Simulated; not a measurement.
# Bands of MoSeS along high-symmetry lines

MoSeS, trigonal, space group P3m1 (No. 156), a = 3.250 Å and c = 22.182 Å. The plot shows bands computed with LDA (a plane-wave cutoff of 420 eV and 12 × 12 × 2 k-points). Dots are the computed points. Zero is the top of the valence band.

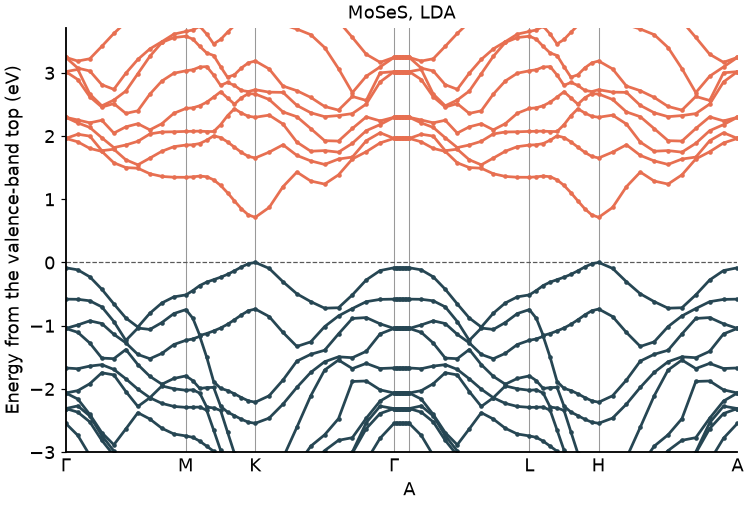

Both band edges lie at K and H on this path. The gap is 0.71 eV and direct on this path, to within 0.01 eV. LDA as a rule gives too small a gap, so the measured one is probably larger. Spin–orbit coupling isn't included.

```
point  highest filled (eV)  lowest empty (eV)  difference (eV)
    Γ                −0.08               1.96             2.05
    M                −0.51               1.35             1.86
    K                 0.00               0.71             0.71
    A                −0.08               1.96             2.05
    L                −0.51               1.35             1.86
    H                 0.00               0.71             0.71
```

Measured cost: 46 s on 4 threads of Arm Neoverse V1, shared host (SCF and bands, LDA, MoSeS, 6 atoms, k-mesh 12×12×2, cutoff 420 eV).
